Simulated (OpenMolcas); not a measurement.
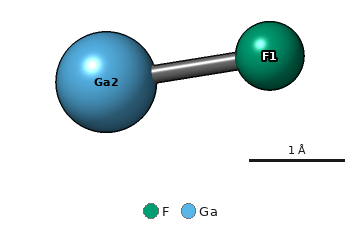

Figure 1. The input geometry (ball-and-stick view, seen at a tilt; atoms are numbered from 1 in the order of the input). Sticks mark near contacts. Bond lengths as drawn: F–Ga 1.80 Å.

# Energy and gradient calculation of GaF (charge −1) (part 1 of 2)

GaF, charge −1, multiplicity 2, computed with B97-D (no dispersion term)/aug-cc-pVTZ, UKS (OpenMolcas 26.06).

The geometry is that of the parent species in another charge or spin state. The geometry comes from this level: GFN2-xTB.

Input file:
```
>>> EXPORT MOLCAS_PRINT=2

&GATEWAY
 BASLIB = $CurrDir
 COORD = coord.xyz
 BASIS = aug-cc-pVTZ
 GROUP = NoSym

&SEWARD

&SCF
 UHF
 CHARGE = -1
 SPIN = 2
 KSDFT = GGA_XC_B97_D
 THRESHOLDS = 1e-11 1e-08 1e-08 1e-07
 PRORBITALS = 1 1

&ALASKA
```

File coord.xyz:
```
2

F      0.000000     0.000000     0.000000
Ga     0.000000     0.000000     1.799150
```

Command:
```bash
export MOLCAS_MEM=1860
pymolcas job.input > job.log
```

The program's output:
```
--- Start Module: gateway ---

                                              &GATEWAY

                       available to each process: 1.9 GB of memory, 1 thread

 Basis Set     1 Label: F.AUG-CC-PVTZ
 Basis set is read from library:.
 basistype.tbl is not found

 Basis Set     2 Label: GA.AUG-CC-PVTZ
 Basis set is read from library:.
 basistype.tbl is not found

++    Symmetry information:
      ---------------------

                    Character Table for C1

                             E
                    a        1  x, y, xy, Rz, z, xz, Ry, yz, Rx, I
--

++    Basis set information:
      ----------------------

      Basis set label: F.AUG-CC-PVTZ.........

      Electronic valence basis set:
      ------------------
      Associated Effective Charge   9.000000 au
      Associated Actual Charge      9.000000 au
      Nuclear Model: Point charge

      Shell  nPrim  nBasis  Cartesian Spherical Contaminant
         s      11       5        X
         p       6       4        X
         d       3       3                 X
         f       2       2                 X

      Basis set label: GA.AUG-CC-PVTZ.........

      Electronic valence basis set:
      ------------------
      Associated Effective Charge  31.000000 au
      Associated Actual Charge     31.000000 au
      Nuclear Model: Point charge

      Shell  nPrim  nBasis  Cartesian Spherical Contaminant
         s      21       7        X
         p      14       6        X
         d      10       4                 X
         f       2       2                 X
--

++    Molecular structure info:
      -------------------------

                    ************************************************
                    **** Cartesian Coordinates / bohr, angstrom ****
                    ************************************************

     Center  Label                x              y              z                     x              y              z
        1      F1               0.000000       0.000000       0.000000              0.000000       0.000000       0.000000
        2      GA2              0.000000       0.000000       3.399901              0.000000       0.000000       1.799150
--

            Nuclear Potential Energy             82.06121877 au

--- Stop Module: gateway /rc=_RC_ALL_IS_WELL_ ---

--- Start Module: seward ---

                                              &SEWARD

                       available to each process: 1.9 GB of memory, 1 thread

               SEWARD will generate:
                  Multipole Moment integrals up to order  2
                  Kinetic Energy integrals
                  Nuclear Attraction integrals (point charge)
                  One-Electron Hamiltonian integrals
                  Velocity integrals
                  Orbital angular momentum around (  0.0000   0.0000   2.6653 )
                  Velocity quadrupole around (  0.0000   0.0000   2.6653 )
                  Two-Electron Repulsion integrals

                   Integrals are discarded if absolute value <: 1.00E-14
                   Integral cutoff threshold is set to       <: 1.00E-16

            Nuclear Potential Energy             82.06121877 au

      Basis set specifications :
      Symmetry species         a
      Basis functions          105

--- Stop Module: seward /rc=_RC_ALL_IS_WELL_ ---
--- Module seward spent 2 seconds ---

--- Start Module: scf ---

                                                &SCF

                       available to each process: 1.9 GB of memory, 1 thread

 ###############################################################################
 ###    WARNING:  Find_Functional: Dispersion corrections are                ###
 ###    not implemented!                                                     ###
 ###############################################################################
          Functional=GGA_XC_B97_D
++    Input section:
      --------------

      Header of the integral files:

      Cartesian coordinates in angstrom:
      -----------------------------------------------------
      No.  Label        X            Y            Z
      -----------------------------------------------------
       1   F1         0.00000000   0.00000000   0.00000000
       2   GA2        0.00000000   0.00000000   1.79915000
      -----------------------------------------------------
      Nuclear repulsion energy =   82.06121877
--

++    Orbital specifications:
      -----------------------

      Symmetry species               1
                                     a
      Frozen orbitals                0
      Start temperature = 0.500
      End temperature   = 0.010
      Temperature Factor= 0.460
      Deleted orbitals               0
      Total number of orbitals     105
      Number of basis functions    105
--

      Molecular charge                          -1.000

      Numerical integration parameters
      --------------------------------
      Radial quadrature type:                         MHL
      Size of radial grid:                            75
      Lebedev angular grid:                           29
      Angular grid pruned with the crowding factor:  3.00E+00
                                 and fading factor:  6.00E+00
      Screening threshold for integral computation:   1.00E-12
      Radial quadrature accuracy:                     1.00E-25
      Maximum batch size:                             128
      AO values are stored on disk
      The same grid will be used for all iterations.

      DFT functional specifications
      -----------------------------
      Using Libxc version: 6.2.2
      Please cite the following reference:
      S. Lehtola, C. Steigemann, M. J.T. Oliveira, and M. A.L. Marques.,  SoftwareX 7, 1–5 (2018) doi:10.1016/j.softx.2017.11.002

      * Becke 97-D

++    Optimization specifications:
      ----------------------------

      SCF Algorithm: Conventional USCF
      D(i)-D(i-1) density differences are used
      Number of density matrices in core                 5
      Maximum number of NDDO SCF iterations            400
      Maximum number of HF SCF iterations              400
      Threshold for SCF energy change             1.00E-11
      Threshold for density matrix                1.00E-08
      Threshold for Fock matrix                   1.00E-08
      Threshold for linear dependence             1.00E-09
      Threshold at which DIIS is turned on        1.50E-01
      Maximum depth in the DIIS procedure                5
      Maximum depth in the BFGS Hessian update          30
      Threshold at which QNR/C2DIIS is turned on  7.50E-02
      Threshold for Norm(delta) (QNR/C2DIIS)      1.00E-07
      All orbitals punched on: UHFORB
--

      Input vectors read from INPORB
      Orbital file label: *Guess orbitals

++ Convergence information
                               UHF [...]      iterations: Energy and convergence statistics

Iter     Tot. [...]      One-elec.       Two-elec.     Energy      Max Dij or  Max Fij      DNorm      TNorm      AccCon     Time
         Energy          Energy          Energy        Change      Delta Norm                                                in Sec.

 The total and one-electron energies are shifted by a value of      2000. a.u.

   1   -24.140930559 -1060.892268740   954.690119415   0.00E+00    2.62E-01*   1.26E+01*    1.15E+01   3.04E+02   None         1.
   2   -22.571223815 -1057.042058101   952.409615521   1.57E+00*   1.98E-01*   2.84E-13     4.85E+01   3.01E+02   EDIIS        0.
   3   -24.933585954 -1091.381302132   984.386497413  -2.36E+00*   3.42E-01*   1.92E-01*    2.16E+01   3.08E+02   EDIIS        0.
   4   -24.241954410 -1050.823673703   944.520500527   6.92E-01*   9.25E-02*   1.20E-01*    2.31E+01   3.01E+02   EDIIS        0.
   5   -25.553615988 -1085.153578068   977.538743315  -1.31E+00*   7.77E-01*   1.35E-01*    1.72E+01   3.08E+02   EDIIS        0.
   6   -23.671189364 -1069.099621990   963.367213860   1.88E+00*   2.49E-01*   7.08E-02*    1.24E+01   3.03E+02   EDIIS        0.
   7   -25.541746073 -1080.111596922   972.508632084  -1.87E+00*   1.03E-01*   4.57E-02*    5.99E+00   3.06E+02   EDIIS        0.
   8   -25.715946794 -1084.515925078   976.738759519  -1.74E-01*   1.34E-01*   2.80E-02*    2.55E+00   3.07E+02   EDIIS        0.
   9   -25.691191697 -1080.811289690   973.058879228   2.48E-02*   3.38E-02*   1.55E-02*    1.42E+00   3.07E+02   EDIIS        0.
  10   -25.717947418 -1082.370704100   974.591537916  -2.68E-02*   1.13E-02*   7.59E-03*    7.20E-01   3.07E+02   EDIIS        0.
  11   -25.720170545 -1083.533771289   975.752381979  -2.22E-03*   2.37E-02*   4.87E-03*    5.19E-01   3.07E+02   EDIIS        0.
  12   -25.722704646 -1082.870254001   975.086330590  -2.53E-03*   5.32E-02*   2.82E-02*    1.56E+00   3.07E+02   EDIIS        0.
  13   -25.719421341 -1083.859450482   976.078810376   3.28E-03*   3.12E-02*   6.80E-03*    7.18E-01   3.07E+02   EDIIS        0.

       Fermi aufbau procedure completed!
      nOcc(alpha)=   21
      nOcc(beta) =   20

  14   -25.723649388 -1083.311525829   975.526657676  -4.23E-03*   4.61E-03*   1.07E-03*    3.83E-01   3.07E+02   c2DIIS       0.
  15   -25.723826543 -1083.114232080   975.329186771  -1.77E-04*   1.04E-02*   4.56E-04*    8.95E-02   3.07E+02   QNRc2DIIS    0.
  16   -25.723827318 -1083.161524334   975.376478251  -7.75E-07*   6.53E-03*   5.78E-04*    5.71E-02   3.07E+02   QNRc2DIIS    0.
  17   -25.723830705 -1083.142760081   975.357710610  -3.39E-06*   2.34E-03*   2.50E-04*    3.31E-02   3.07E+02   QNRc2DIIS    0.
  18   -25.723831544 -1083.109253352   975.324203043  -8.38E-07*   2.66E-03*   1.65E-04*    1.92E-02   3.07E+02   QNRc2DIIS    0.
  19   -25.723831827 -1083.126878580   975.341827988  -2.83E-07*   1.48E-03*   5.01E-05*    7.50E-03   3.07E+02   QNRc2DIIS    0.
  20   -25.723831909 -1083.130647092   975.345596418  -8.20E-08*   5.52E-04*   4.70E-05*    3.71E-03   3.07E+02   QNRc2DIIS    0.
  21   -25.723831875 -1083.136017900   975.350967259   3.37E-08*   3.37E-03*   1.16E-04*    4.45E-03   3.07E+02   QNRc2DIIS    0.
  22   -25.723832066 -1083.128221201   975.343170369  -1.91E-07*   2.83E-02*   3.32E-05*    7.29E-03   3.07E+02   QNRc2DIIS    0.
  23   -25.723832955 -1083.113704536   975.328652815  -8.88E-07*   3.45E-02*   1.11E-04*    5.15E-02   3.07E+02   QNRc2DIIS    0.
  24   -25.723833406 -1083.099323791   975.314271620  -4.51E-07*   9.74E-03*   2.55E-04*    6.15E-02   3.07E+02   QNRc2DIIS    0.
  25   -25.723833465 -1083.096338214   975.311285984  -5.88E-08*   3.05E-03*   2.78E-04*    1.72E-02   3.07E+02   QNRc2DIIS    0.
  26   -25.723834287 -1083.106564972   975.321511919  -8.23E-07*   1.78E-02*   1.63E-04*    1.41E-02   3.07E+02   QNRc2DIIS    0.
  27   -25.723835239 -1083.126924097   975.341870093  -9.51E-07*   3.07E-02*   4.99E-05*    3.93E-02   3.07E+02   QNRc2DIIS    0.
  28   -25.723835995 -1083.128215293   975.343160532  -7.57E-07*   2.39E-02*   5.24E-05*    5.28E-02   3.07E+02   QNRc2DIIS    0.
  29   -25.723836348 -1083.123540366   975.338485253  -3.52E-07*   1.95E-02*   2.24E-05*    4.18E-02   3.07E+02   QNRc2DIIS    0.
  30   -25.723836411 -1083.123733775   975.338678599  -6.29E-08*   2.77E-04*   1.14E-05*    3.38E-02   3.07E+02   QNRc2DIIS    0.
  31   -25.723836413 -1083.123426290   975.338371112  -2.09E-09*   8.21E-04*   1.09E-05*    9.51E-04   3.07E+02   QNRc2DIIS    0.
  32   -25.723836414 -1083.123376772   975.338321593  -1.85E-09*   2.42E-03*   6.94E-06*    1.44E-03   3.07E+02   QNRc2DIIS    0.
  33   -25.723836417 -1083.123072571   975.338017389  -2.03E-09*   3.76E-05*   1.09E-06*    4.17E-03   3.07E+02   QNRc2DIIS    0.
  34   -25.723836417 -1083.123119569   975.338064387  -4.82E-11*   2.15E-05*   7.93E-07*    1.24E-04   3.07E+02   QNRc2DIIS    0.
  35   -25.723836417 -1083.123162695   975.338107513  -1.05E-11*   1.31E-05*   2.92E-07*    8.62E-05   3.07E+02   QNRc2DIIS    0.
  36   -25.723836417 -1083.123169855   975.338114673  -4.55E-13    1.68E-06*   8.57E-08*    3.99E-05   3.07E+02   QNRc2DIIS    0.
  37   -25.723836417 -1083.123168401   975.338113219  -1.36E-12    1.79E-06*   2.01E-08*    6.98E-06   3.07E+02   QNRc2DIIS    0.
  38   -25.723836417 -1083.123167417   975.338112235  -4.55E-13    1.47E-07*   6.48E-09     4.13E-06   3.07E+02   QNRc2DIIS    0.
  39   -25.723836417 -1083.123167340   975.338112158  -9.09E-13    7.17E-08    2.86E-09     6.60E-07   3.07E+02   QNRc2DIIS    0.

       Convergence after  39 Iterations
--

 *****************************************************************************************************************************
 *                                             SCF/KS-DFT Program, Final results                                             *
 *                                                       Final Results                                                       *
 *****************************************************************************************************************************
```

Run time: the OpenMolcas run behind this (2 atoms in its input) took 32 s (wall time) on one thread of Arm Neoverse V1. The host was shared with other jobs, which can slow a run.
